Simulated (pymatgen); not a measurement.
# How thermal motion changes the powder pattern of LiMnO₂

LiMnO₂ (space group C2/m, No. 12), with a = 5.441 Å, b = 2.810 Å, c = 5.358 Å and β = 116.2° (computed by DFT). The lines were computed for Cu Kα radiation (1.5418 Å) by kinematic theory, once with the atoms at rest and then with B factors that average 0.59 Å², 1.18 Å² and 2.36 Å². Each pattern is scaled to its strongest line; the right panel compares each line with its height for atoms at rest, relative to the line at the lowest angle.

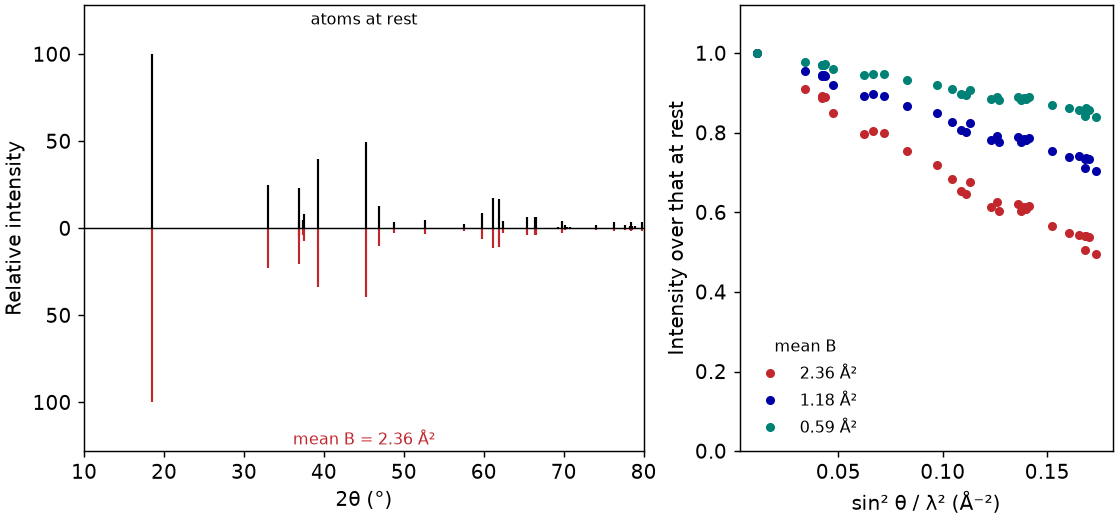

Thermal motion leaves every line where it is and weakens it by exp(−2B sin² θ/λ²), the more the higher the angle. (004) at 79.82°, the line at the highest angle that all runs share, keeps 50 % of its intensity when B averages 2.36 Å², measured against (001) at 18.46°. The formula with that mean B gives 46 %. The difference comes from the atoms' unlike B factors, which weigh differently in each line. Whether LiMnO₂ takes this structure at room conditions isn't tested here.

What the underlying runs cost (pymatgen, X-ray powder pattern, LiMnO2): 4 runs, 1.2 to 1.3 s each, on 1 thread of Arm Neoverse V2, shared host.
